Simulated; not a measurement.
# KI: why a crystal expands when it is heated

KI (space group Fm3̄m, No. 225). Phonons at six volumes (LDA) give the vibrational free energy that is added to the static energy. Triangles mark the minima; the curves are shifted so that they don't overlap.

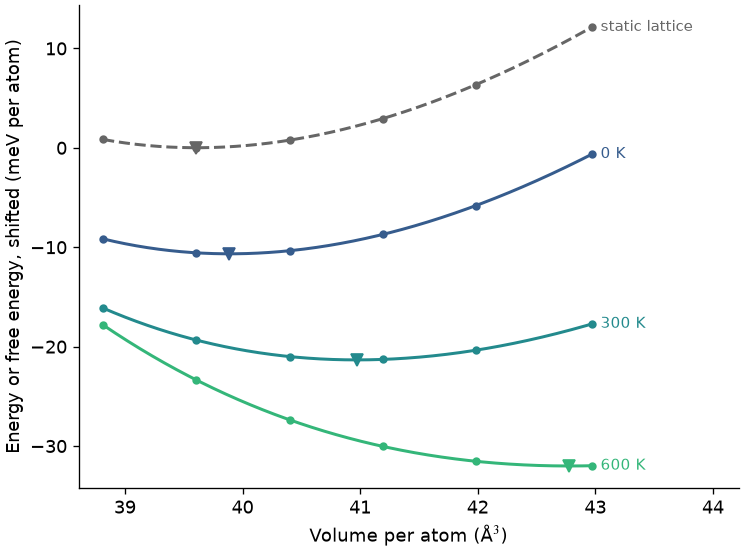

Zero-point vibrations alone move the best volume from 39.61 to 39.89 Å³ per atom, by 0.71 %. At 600 K the minimum lies at 42.78 Å³, 7.2 % above that at 0 K. Where phonons soften on expansion, a larger volume gains entropy, and with temperature that outweighs the elastic cost.

Unless a measurement is named, the values are calculated.

Run time: 3.2 min on 4 threads of Arm Neoverse V1, shared host (DFPT phonons, LDA, KI, 2 atoms, k-mesh 8×8×8, cutoff 420 eV, q-mesh 4×4×4).
